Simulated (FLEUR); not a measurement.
# Energy of NbPd2 along an even scaling of the cell

System: NbPd2 (Immm, 3 atoms in the cell).
Method: Kohn-Sham DFT of a periodic cell, LDA, all-electron, no spin polarisation (FLEUR MaX-R8.1 (later development tree)).

The 5 runs differ only in the geometry, by an even scaling of the cell at fixed fractional positions. The structure derives from a Materials Project entry.

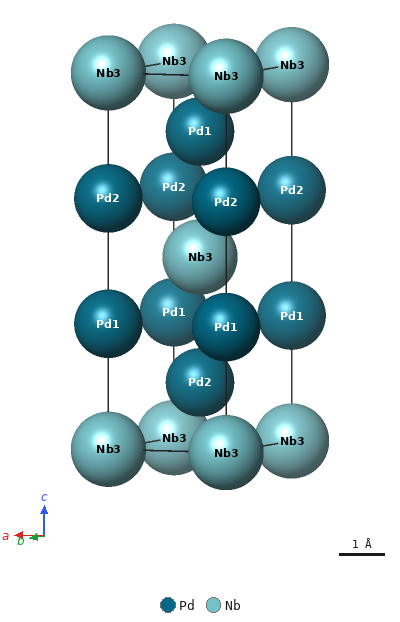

Figure 1. The structure of run 3 (spheres-only view of the cell 2 times as large as that of the calculation, set on its symmetry axes, seen at an oblique angle; atoms are numbered from 1 in the order of the input). An atom can appear more than once, as a periodic image.

**Input of run 3**
```
<?xml version="1.0" encoding="UTF-8" standalone="no"?>
<fleurInput fleurInputVersion="0.39">
   <comment>
      NbPd2                                                                                               
   </comment>
   <calculationSetup>
      <cutoffs Kmax="4.12" Gmax="12.8" GmaxXC="12.8" numbands="0"/>
      <scfLoop itmax="60" minDistance="0.00001" maxIterBroyd="15" imix="Anderson" alpha="0.05" precondParam="0.0" spinf="2.0" sdNocoIR="T"/>
      <coreElectrons ctail="T" frcor="F" kcrel="0" coretail_lmax="0"/>
      <xcFunctional name="vwn" relativisticCorrections="F"/>
      <magnetism jspins="1"/>
      <soc l_soc="F" theta="0.0" phi="0.0" spav="F"/>
      <expertModes spex="0" secvar="F"/>
      <geometryOptimization l_f="F" forcealpha="1.0" forcemix="BFGS" epsdisp="0.00001" epsforce="0.00001"/>
      <ldaU l_linMix="F" mixParam="0.05" spinf="1.0"/>
   </calculationSetup>
   <cell>
      <bzIntegration valenceElectrons="49.0" mode="hist" fermiSmearingEnergy="0.00183747">
         <kPointListSelection listName="default-1"/>
         <!-- k-points included here -->
         <xi:include xmlns:xi="http://www.w3.org/2001/XInclude" href="kpts.xml"> </xi:include>
      </bzIntegration>
      <!-- symmetry operations included here -->
      <xi:include xmlns:xi="http://www.w3.org/2001/XInclude" href="sym.xml"> </xi:include>
      <bulkLattice scale="1.0000000000">
         <bravaisMatrix>
            <row-1>   -2.6789025788952987     3.7270882311948830     7.9755243857545315</row-1>
            <row-2>    2.6789025788952987    -3.7270882311948830     7.9755243857545315</row-2>
            <row-3>    2.6789025788952987     3.7270882311948830    -7.9755243857545315</row-3>
         </bravaisMatrix>
      </bulkLattice>
   </cell>
   <atomSpecies>
      <species name="Palladium (Pd)" element="Pd" atomicNumber="46">
         <mtSphere radius="2.38" gridPoints="813" logIncrement="0.016"/>
         <atomicCutoffs lmax="10" lnonsphr="10"/>
         <electronConfig flipSpins="F">
            <coreConfig>(1s1/2) (2s1/2) (2p1/2) (2p3/2) (3s1/2) (3p1/2) (3p3/2) (3d3/2) (3d5/2)</coreConfig>
            <valenceConfig>(4s1/2) (4p1/2) (4p3/2) (5s1/2) (4d3/2) (4d5/2)</valenceConfig>
            <stateOccupation state="(5s1/2)" spinUp="0.500000" spinDown="0.500000"/>
            <stateOccupation state="(4d3/2)" spinUp="1.800000" spinDown="1.800000"/>
            <stateOccupation state="(4d5/2)" spinUp="2.700000" spinDown="2.700000"/>
         </electronConfig>
         <energyParameters s="5" p="5" d="4" f="4"/>
         <lo type="SCLO" l="0" n="4" eDeriv="0"/>
         <lo type="SCLO" l="1" n="4" eDeriv="0"/>
         <lo type="SCLO" l="1" n="4" eDeriv="1"/>
         <lo type="SCLO" l="2" n="4" eDeriv="2"/>
         <lo type="SCLO" l="3" n="4" eDeriv="2"/>
      </species>
      <species name="Niobium (Nb)" element="Nb" atomicNumber="41">
         <mtSphere radius="2.38" gridPoints="813" logIncrement="0.016"/>
         <atomicCutoffs lmax="10" lnonsphr="10"/>
         <electronConfig flipSpins="F">
            <coreConfig>(1s1/2) (2s1/2) (2p1/2) (2p3/2) (3s1/2) (3p1/2) (3p3/2) (3d3/2) (3d5/2)</coreConfig>
            <valenceConfig>(4s1/2) (4p1/2) (4p3/2) (5s1/2) (4d3/2) (4d5/2)</valenceConfig>
            <stateOccupation state="(5s1/2)" spinUp="0.500000" spinDown="0.500000"/>
            <stateOccupation state="(4d3/2)" spinUp="0.800000" spinDown="0.800000"/>
            <stateOccupation state="(4d5/2)" spinUp="1.200000" spinDown="1.200000"/>
         </electronConfig>
         <energyParameters s="5" p="5" d="4" f="4"/>
         <lo type="SCLO" l="0" n="4" eDeriv="0"/>
         <lo type="SCLO" l="1" n="4" eDeriv="0"/>
         <lo type="SCLO" l="1" n="4" eDeriv="1"/>
         <lo type="SCLO" l="2" n="4" eDeriv="2"/>
         <lo type="SCLO" l="3" n="4" eDeriv="2"/>
      </species>
   </atomSpecies>
   <atomGroups>
      <atomGroup species="Palladium (Pd)">
         <relPos label="                   1">.3334237300 .3334237300 .0000000000</relPos>
         <relPos label="                   2">-.3334237300 -.3334237300 .0000000000</relPos>
         <force calculate="T" relaxXYZ="TTT"/>
      </atomGroup>
      <atomGroup species="Niobium (Nb)">
         <relPos label="                   3">.0000000000 .0000000000 .0000000000</relPos>
         <force calculate="T" relaxXYZ="TTT"/>
      </atomGroup>
   </atomGroups>
   <output dos="F" band="F" slice="F">
      <checks vchk="F" cdinf="F"/>
      <bandDOS minEnergy="-.5*Htr" maxEnergy="0.5*Htr" sigma="0.015" storeEVData="T"/>
      <vacuumDOS vacdos="F" integ="F" star="F" nstars="0" locx1="0.0" locy1="0.0" locx2="0.0" locy2="0.0" nstm="0" tworkf="0.0"/>
      <unfoldingBand unfoldBand="F" supercellX="1" supercellY="1" supercellZ="1"/>
      <plotting iplot="0" polar="F">
         <plot TwoD="T" vec1="  1.0  0.0  0.0" vec2="  0.0  1.0  0.0" vec3="  0.0  0.0  1.0" zero="  0.0  0.0  0.0" file="plot"/>
      </plotting>
      <chargeDensitySlicing numkpt="0" minEigenval="0.0" maxEigenval="0.0" nnne="0" pallst="F"/>
      <specialOutput eonly="F"/>
      <moessbauerParams electricFieldGradient="T" isomerShift="T" coreHyperfine="T" valenceHyperfine="T"/>
      <magneticCircularDichroism mcd="F" energyLo="-10.0" energyUp="0.0"/>
   </output>
  <!-- We include the file relax.xml here to enable relaxations (see documentation) -->
  <xi:include xmlns:xi="http://www.w3.org/2001/XInclude" href="relax.xml"> <xi:fallback/> </xi:include>
</fleurInput>
```

Command:
```bash
inpgen -f crystal.txt -profile fastHighL; fleur_MPI
```

Lattice vectors (Å) and fractional positions of run 3:
```
  -1.417614    1.972290    4.220466
   1.417614   -1.972290    4.220466
   1.417614    1.972290   -4.220466
Pd  0.333424  0.333424 -0.000000
Pd  0.666576  0.666576  0.000000
Nb  0.000000  0.000000  0.000000
```

Run 4 has the same physical settings and fractional positions; its lattice vectors (Å) are:
```
  -1.436269    1.998244    4.276005
   1.436269   -1.998244    4.276005
   1.436269    1.998244   -4.276005
```

**Results, with one run withheld**

```csv
run,volume per atom (Å³),"free energy per atom, from the lowest run given (meV)"
1,14.790,0.00
2,15.104,1.28
3,15.734,30.42
4,16.363,?
5,16.678,126.15
```

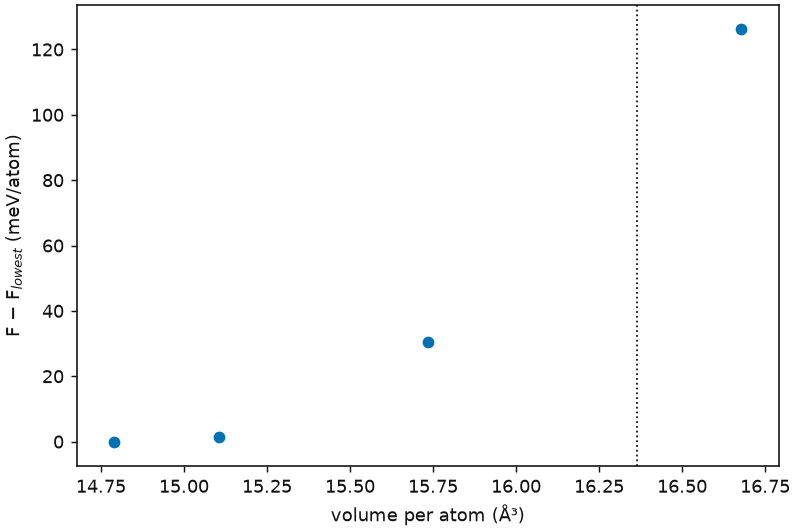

Figure 2. Free energy per atom of the runs given; the dotted line marks run 4.

Estimate the energy of run 4 from the others.

A quadratic polynomial in V^(−2/3) (the Birch–Murnaghan form), fitted to the 4 runs given, misses them by at most 0.15 meV per atom. With x = V^(−2/3) − 0.16052 Å⁻², it reads F = 18.567 − 8225.4 x + 8.8151e+05 x² (meV per atom). At run 4 it gives 88.12 meV per atom, and the run itself gives 88.41. The fit has its minimum at 14.895 Å³ per atom, where V d²F/dV² gives 230 GPa. Cell shape and fractional positions are held, so this is the stiffness under even scaling; the relaxed bulk modulus wasn't computed.

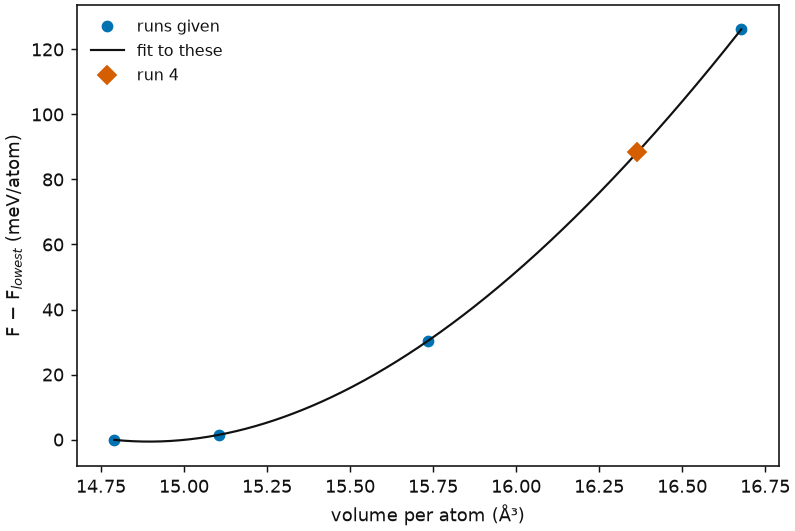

Figure 3. The fit and the withheld run.

**Output (run 4)**
```
Welcome to FLEUR        (www.flapw.de)
      MaX-Release 8.1          (www.max-centre.eu)

 ========== k-point set info ==========
 Selected k-point list: default-1
 k-point list type: mesh
 11 x 11 x 11
 Number of k points: 216

 ------------Calculation Setup---------------------------
 Number of MPI-tasks      :            1
 Number of PE/node        :            1
 Number of OMP-threads    :            1
 Most efficient MPI parallelization for:
           1           2           3           4           6           8           9          12          18          24          27          36          54          72         108         216
 Additional eigenvalue parallelization possible
 Number of basis functions:          512
 Approximate size of matrices (H+S) per k-point:         0.004 GB
 --------------------------------------------------------

 Iteration:     1   Distance:      14.42391257 me/bohr^3

 Iteration:     2   Distance:      12.96415732 me/bohr^3

 Iteration:     3   Distance:       5.52973833 me/bohr^3

 Iteration:     4   Distance:       7.24370644 me/bohr^3

 Iteration:     5   Distance:       6.53853603 me/bohr^3

 Iteration:     6   Distance:       1.98585655 me/bohr^3

 Iteration:     7   Distance:       1.20301503 me/bohr^3

 Iteration:     8   Distance:       0.23762087 me/bohr^3

 Iteration:     9   Distance:       0.21894620 me/bohr^3

 Iteration:    10   Distance:       0.06483918 me/bohr^3

 Iteration:    11   Distance:       0.04236805 me/bohr^3

 Iteration:    12   Distance:       0.01341552 me/bohr^3

 Iteration:    13   Distance:       0.00585163 me/bohr^3

 Iteration:    14   Distance:       0.00396342 me/bohr^3

 Iteration:    15   Distance:       0.00065133 me/bohr^3

 Iteration:    16   Distance:       0.00046681 me/bohr^3

 Iteration:    17   Distance:       0.00026906 me/bohr^3

 Iteration:    18   Distance:       0.00010952 me/bohr^3

 Iteration:    19   Distance:       0.00002149 me/bohr^3

 Iteration:    20   Distance:       0.00000530 me/bohr^3

 ********************************************************************
 Run finished successfully
 Stop message:
   all done
 ********************************************************************
```

Time and hardware: 5 timed runs behind this (LDA equation of state; inputs of 3 atoms) took 3.6 to 4.2 min of wall time each (median 3.6 min), on one thread of AMD EPYC 9R45 (Zen 5). The hosts were shared, so the times are rough.
